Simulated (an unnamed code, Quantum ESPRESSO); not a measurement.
# AlP (F-43m): third-order response

Wanted: vibrational spectra of AlP (F-43m) from linear and non-linear response.

Main program and level: Quantum ESPRESSO 8.0 development, patched; DFT LDA, scalar-relativistic, plane waves, PseudoDojo norm-conserving pseudopotentials.

The database entry behind the starting cell differs from later determinations by our own check (0.1 to 0.3 % short, probably kX units), so it need not match the best structure at ambient conditions.

### 1. The starting structure

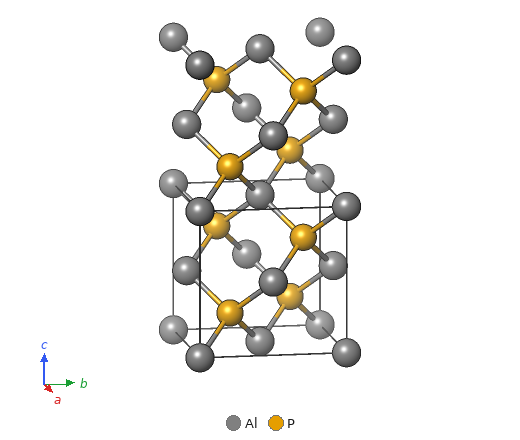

The cell as given, slightly off an axis (aluminium grey, phosphorus orange). 1×1×2 cells are drawn. This picture shows the conventional cell, with its axes. Bonds to atoms that aren't drawn are left out. Some periodic images of atoms are drawn too.

### 2. A probe with smearing

A cheap run with smearing and empty bands tells whether the crystal has a gap, which decides between fixed occupations and smearing later on.

probe.in

```
 &control
    calculation='scf',
    prefix='x',
    outdir='./tmp',
    pseudo_dir='./pseudo',
    tprnfor=.true.,
    tstress=.true.,
    verbosity='high',
 /
 &system
    ibrav=0,
    nat=2,
    ntyp=2,
    ecutwfc=48.0,
    occupations='smearing',
    smearing='gaussian',
    degauss=0.01,
 /
 &electrons
    conv_thr=1.0d-07,
    mixing_beta=0.7,
    electron_maxstep=100,
 /
ATOMIC_SPECIES
 Al     26.9815  Al.upf
 P      30.9738  P.upf
CELL_PARAMETERS angstrom
    -2.725500000    0.000000000    2.725500000
     0.000000000    2.725500000    2.725500000
    -2.725500000    2.725500000    0.000000000
ATOMIC_POSITIONS crystal
 Al     0.000000000   0.000000000   0.000000000
 P      0.250000000   0.250000000   0.250000000
K_POINTS automatic
 6 6 6 0 0 0
```

Command:

```
> OMP_NUM_THREADS=1 mpirun -n 2 pw.x -nk 2 -in probe.in > probe.out
```

What it wrote:

```text
[banners, grids, parts of the stress and lines that vanish by symmetry left out]
Program PWSCF v.8.0dev
     Message from routine setup:
     using ibrav=0 with symmetry is DISCOURAGED, use correct ibrav instead
[...]
kinetic-energy cutoff     =      48.0000  Ry
     charge density cutoff     =     192.0000  Ry
     scf convergence threshold =      1.0E-07
[...]
Exchange-correlation= SLA-PW-NOGX-NOGC
                           (   1   4   0   0   0   0   0)
[...]
24 Sym. Ops. (no inversion) found
[...]
(     0          1          0      )
                  (     0          0          1      )
[...]
(  0.0000000  1.0000000  0.0000000 )
                  (  0.0000000  0.0000000  1.0000000 )
[...]
(     1          0         -1      )
                  (     0          0         -1      )
[...]
(  0.0000000  1.0000000  0.0000000 )
[...]
(    -1          0          1      )
                  (    -1          0          0      )
[...]
(  0.0000000  0.0000000  1.0000000 )
                  (  0.0000000 -1.0000000  0.0000000 )
[...]
number of k points=    16  Gaussian smearing, width (Ry)=  0.0100
[...]
End of self-consistent calculation
[...]
the Fermi energy is     5.7585 ev
!    total energy              =     -18.72366792 Ry
[...]
convergence has been achieved in   6 iterations
[...]
atom    1 type  1   force =     0.00000000   -0.00000000    0.00000000
     atom    2 type  2   force =    -0.00000000   -0.00000000   -0.00000000
[...]
Total force =     0.000000     Total SCF correction =     0.000000
[...]
total   stress  (Ry/bohr**3)                   (kbar)     P=      -11.40
[...]
XML data file, charge density, pseudopotentials, collected wavefunctions

   JOB DONE.
```

Elapsed: 4.2 s, on 2 MPI ranks of Intel Xeon Platinum 8488C (Sapphire Rapids), shared host.

Read from the output:

```
volume per atom   : 20.25 Å³
pressure          : -1.140 GPa
gap on the k-mesh : 1.441 eV
```

A gap of 1.4 eV opens on this mesh, so the crystal is taken as an insulator; the start stands at -1.1 GPa.

### 3. Relaxation

The relaxation runs at a cutoff a fifth above that of the response, since stress converges more slowly with the basis than frequencies do. Forces and stress are brought to rest with tight thresholds.

relax.in

```
 &control
    calculation='vc-relax',
    prefix='x',
    outdir='./tmp',
    pseudo_dir='./pseudo',
    tprnfor=.true.,
    tstress=.true.,
    forc_conv_thr=2.0d-05,
    etot_conv_thr=1.0d-07,
    nstep=40,
 /
 &system
    ibrav=0,
    nat=2,
    ntyp=2,
    ecutwfc=58,
    occupations='fixed',
    nbnd=6,
 /
 &electrons
    conv_thr=1.0d-11,
    mixing_beta=0.7,
    electron_maxstep=100,
 /
 &ions
 /
 &cell
    press_conv_thr=0.2,
 /
ATOMIC_SPECIES
 Al     26.9815  Al.upf
 P      30.9738  P.upf
CELL_PARAMETERS angstrom
    -2.725500000    0.000000000    2.725500000
     0.000000000    2.725500000    2.725500000
    -2.725500000    2.725500000    0.000000000
ATOMIC_POSITIONS crystal
 Al     0.000000000   0.000000000   0.000000000
 P      0.250000000   0.250000000   0.250000000
K_POINTS automatic
 8 8 8 0 0 0
```

Command:

```
> OMP_NUM_THREADS=1 mpirun -n 2 pw.x -nk 2 -in relax.in > relax.out
```

What it wrote:

```text
[banners, grids, parts of the stress and lines that vanish by symmetry left out]
[banner, memory and clock lines left out]
Program PWSCF v.8.0dev

[...]
kinetic-energy cutoff     =      58.0000  Ry
     charge density cutoff     =     232.0000  Ry
     scf convergence threshold =      1.0E-11
[...]
energy convergence thresh.=      1.0E-07
     force convergence thresh. =      2.0E-05
     press convergence thresh. =      2.0E-01
     Exchange-correlation= SLA-PW-NOGX-NOGC
                           (   1   4   0   0   0   0   0)
[...]
24 Sym. Ops. (no inversion) found
[...]
number of k points=    29
[...]
End of self-consistent calculation
[...]
highest occupied, lowest unoccupied level (ev):     4.8851    6.3301
!    total energy              =     -18.72431541 Ry
[...]
convergence has been achieved in  11 iterations
[...]
atom    1 type  1   force =     0.00000000    0.00000000   -0.00000000
     atom    2 type  2   force =    -0.00000000   -0.00000000    0.00000000
     Total force =     0.000000     Total SCF correction =     0.000000
[...]
total   stress  (Ry/bohr**3)                   (kbar)     P=      -11.75
[...]
number of bfgs steps    =   0
[...]
CELL_PARAMETERS (angstrom)
[...]
ATOMIC_POSITIONS (crystal)
Al              -0.0000000000        0.0000000000        0.0000000000
P                0.2500000000        0.2500000000        0.2500000000
[...]
New effective cutoffs (rho, wfc):  231.60   58.23
[...]
End of self-consistent calculation
[...]
highest occupied, lowest unoccupied level (ev):     4.9425    6.3763
!    total energy              =     -18.72441743 Ry
[...]
convergence has been achieved in   5 iterations
[...]
atom    1 type  1   force =     0.00000000    0.00000000    0.00000000
     atom    2 type  2   force =     0.00000000    0.00000000    0.00000000
     Total force =     0.000000     Total SCF correction =     0.000000
[...]
total   stress  (Ry/bohr**3)                   (kbar)     P=       -6.60
[...]
number of bfgs steps    =   1
[...]
CELL_PARAMETERS (angstrom)
[...]
ATOMIC_POSITIONS (crystal)
Al              -0.0000000000        0.0000000000        0.0000000000
P                0.2500000000        0.2500000000        0.2500000000
[...]
New effective cutoffs (rho, wfc):  232.78   58.52
[...]
End of self-consistent calculation
[...]
highest occupied, lowest unoccupied level (ev):     5.0162    6.4355
!    total energy              =     -18.72446320 Ry
[...]
convergence has been achieved in   6 iterations
[...]
atom    1 type  1   force =     0.00000000    0.00000000    0.00000000
     atom    2 type  2   force =     0.00000000    0.00000000    0.00000000
     Total force =     0.000000     Total SCF correction =     0.000000
[...]
total   stress  (Ry/bohr**3)                   (kbar)     P=        0.14
[...]
number of bfgs steps    =   2
[...]
CELL_PARAMETERS (angstrom)
[...]
ATOMIC_POSITIONS (crystal)
Al              -0.0000000000        0.0000000000        0.0000000000
P                0.2500000000        0.2500000000        0.2500000000
[...]
New effective cutoffs (rho, wfc):  232.76   58.52
[...]
End of self-consistent calculation
[...]
highest occupied, lowest unoccupied level (ev):     5.0147    6.4343
!    total energy              =     -18.72446322 Ry
[...]
convergence has been achieved in   5 iterations
[...]
atom    1 type  1   force =     0.00000000    0.00000000    0.00000000
     atom    2 type  2   force =     0.00000000   -0.00000000    0.00000000
     Total force =     0.000000     Total SCF correction =     0.000000
[...]
total   stress  (Ry/bohr**3)                   (kbar)     P=       -0.00
[...]
bfgs converged in   4 scf cycles and   3 bfgs steps
[...]
End of BFGS Geometry Optimization
     Final enthalpy           =     -18.7244632225 Ry
     File ./tmp/x.bfgs deleted, as requested
[...]
CELL_PARAMETERS (angstrom)
[...]
ATOMIC_POSITIONS (crystal)
Al              -0.0000000000        0.0000000000        0.0000000000
P                0.2500000000        0.2500000000        0.2500000000
[...]
Final scf calculation at the relaxed structure.
[...]
kinetic-energy cutoff     =      58.0000  Ry
     charge density cutoff     =     232.0000  Ry
     scf convergence threshold =      1.0E-13
[...]
press convergence thresh. =      2.0E-01
     Exchange-correlation= SLA-PW-NOGX-NOGC
                           (   1   4   0   0   0   0   0)
[...]
24 Sym. Ops. (no inversion) found
[...]
number of k points=    29
[...]
End of self-consistent calculation
[...]
highest occupied, lowest unoccupied level (ev):     5.0147    6.4343
!    total energy              =     -18.72446274 Ry
[...]
convergence has been achieved in  12 iterations
[...]
atom    1 type  1   force =    -0.00000000   -0.00000000   -0.00000000
     atom    2 type  2   force =     0.00000000    0.00000000    0.00000000
     Total force =     0.000000     Total SCF correction =     0.000000
[...]
total   stress  (Ry/bohr**3)                   (kbar)     P=       -0.00
[...]
XML data file, charge density, pseudopotentials, collected wavefunctions
```

Wall time 22 s (2 MPI ranks).

Relaxation path:

| step | energy less that of the first step (eV) | largest force (eV/Å) | pressure (GPa) | volume (Å³) |
| --- | --- | --- | --- | --- |
| 1 | 0.0000 | 0.0000 | -1.18 | 40.49 |
| 2 | -0.0014 | 0.0000 | -0.66 | 40.25 |
| 3 | -0.0020 | 0.0000 | 0.01 | 39.94 |
| 4 | -0.0020 | 0.0000 | 0.00 | 39.95 |
| 5 | -0.0020 | 0.0000 | 0.00 | 39.95 |

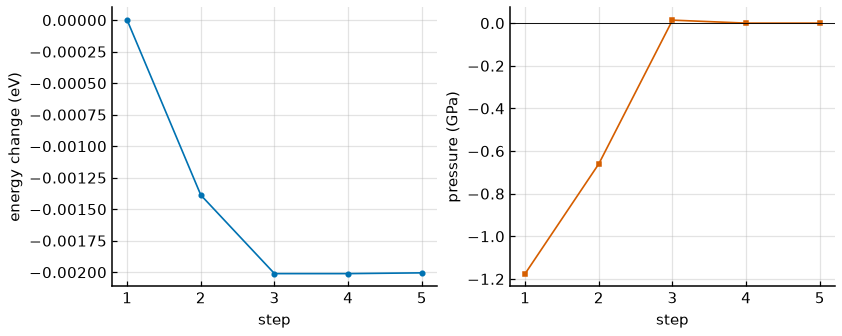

Energy and pressure along the relaxation.

| conventional cell, symmetrised | before | after | change |
| --- | --- | --- | --- |
| a (Å) | 5.451 | 5.427 | -0.4 % |
| b (Å) | 5.451 | 5.427 | -0.4 % |
| c (Å) | 5.451 | 5.427 | -0.4 % |
| volume (Å³/atom) | 20.25 | 19.97 | -1.3 % |

The relaxed structure:

```
CELL_PARAMETERS angstrom
-2.71328 0.00000 2.71328
0.00000 2.71328 2.71328
-2.71328 2.71328 0.00000
ATOMIC_POSITIONS crystal
Al 0.00000 0.00000 0.00000
P 0.25000 0.25000 0.25000
```

The last row of the table of steps is pw.x's closing run on a basis chosen anew for the final cell, so its energy can jump.

Read from the output:

| Property | Result |
| --- | --- |
| volume per atom | 19.97 Å³ |
| pressure | 0 GPa |
| gap on the k-mesh | 1.420 eV |

The volume changes by -1.3 % from the cell with which this run began.

### 4. Self-consistent run for the response

The response is built on this ground state, so it is converged far tighter than an energy would need. With a gap, occupations are fixed, which also allows the response to an electric field.

scf.in

```
 &control
    calculation='scf',
    prefix='x',
    outdir='./tmp',
    pseudo_dir='./pseudo',
    tprnfor=.true.,
    tstress=.true.,
 /
 &system
    ibrav=0,
    nat=2,
    ntyp=2,
    ecutwfc=48.0,
    occupations='fixed',
    nbnd=6,
 /
 &electrons
    conv_thr=1.0d-12,
    mixing_beta=0.7,
    electron_maxstep=100,
 /
ATOMIC_SPECIES
 Al     26.9815  Al.upf
 P      30.9738  P.upf
CELL_PARAMETERS angstrom
    -2.713277509    0.000000000    2.713277509
     0.000000000    2.713277509    2.713277509
    -2.713277509    2.713277509    0.000000000
ATOMIC_POSITIONS crystal
 Al     0.000000000   0.000000000   0.000000000
 P      0.250000000   0.250000000   0.250000000
K_POINTS automatic
 8 8 8 0 0 0
```

Command:

```
> OMP_NUM_THREADS=1 mpirun -n 2 pw.x -nk 2 -in scf.in > scf.out
```

What it wrote:

```text
[banners, grids, parts of the stress and lines that vanish by symmetry left out]
[banner, memory and clock lines left out]
Program PWSCF v.8.0dev

[...]
kinetic-energy cutoff     =      48.0000  Ry
     charge density cutoff     =     192.0000  Ry
     scf convergence threshold =      1.0E-12
[...]
Exchange-correlation= SLA-PW-NOGX-NOGC
                           (   1   4   0   0   0   0   0)
[...]
24 Sym. Ops. (no inversion) found
[...]
number of k points=    29
[...]
c_bands:  1 eigenvalues not converged
[...]
End of self-consistent calculation
[...]
highest occupied, lowest unoccupied level (ev):     5.0148    6.4344
!    total energy              =     -18.72444046 Ry
[...]
convergence has been achieved in  12 iterations
[...]
atom    1 type  1   force =    -0.00000000    0.00000000   -0.00000000
     atom    2 type  2   force =     0.00000000   -0.00000000    0.00000000
     Total force =     0.000000     Total SCF correction =     0.000000
[...]
total   stress  (Ry/bohr**3)                   (kbar)     P=       -0.02
[...]
XML data file, charge density, pseudopotentials, collected wavefunctions
```

Wall time 3.9 s (2 MPI ranks).

Numbers from this step:

```yaml
pressure: -0.002 GPa
```

The cell stands at -0.002 GPa, close enough for phonons.

(Continued in part 2 of 3.)

[Host names and launcher messages were left out of these logs when they were recorded.]

[Logs are printed without paths, hosts, clocks, repeated set-up lines and the standing remarks that a program may print on its own settings, such as how far it seeks lower states.]

[Hosts, paths, dates, database ids (printed as entryN), source tags and the programs' standing remarks are cut or masked in the printed files.]
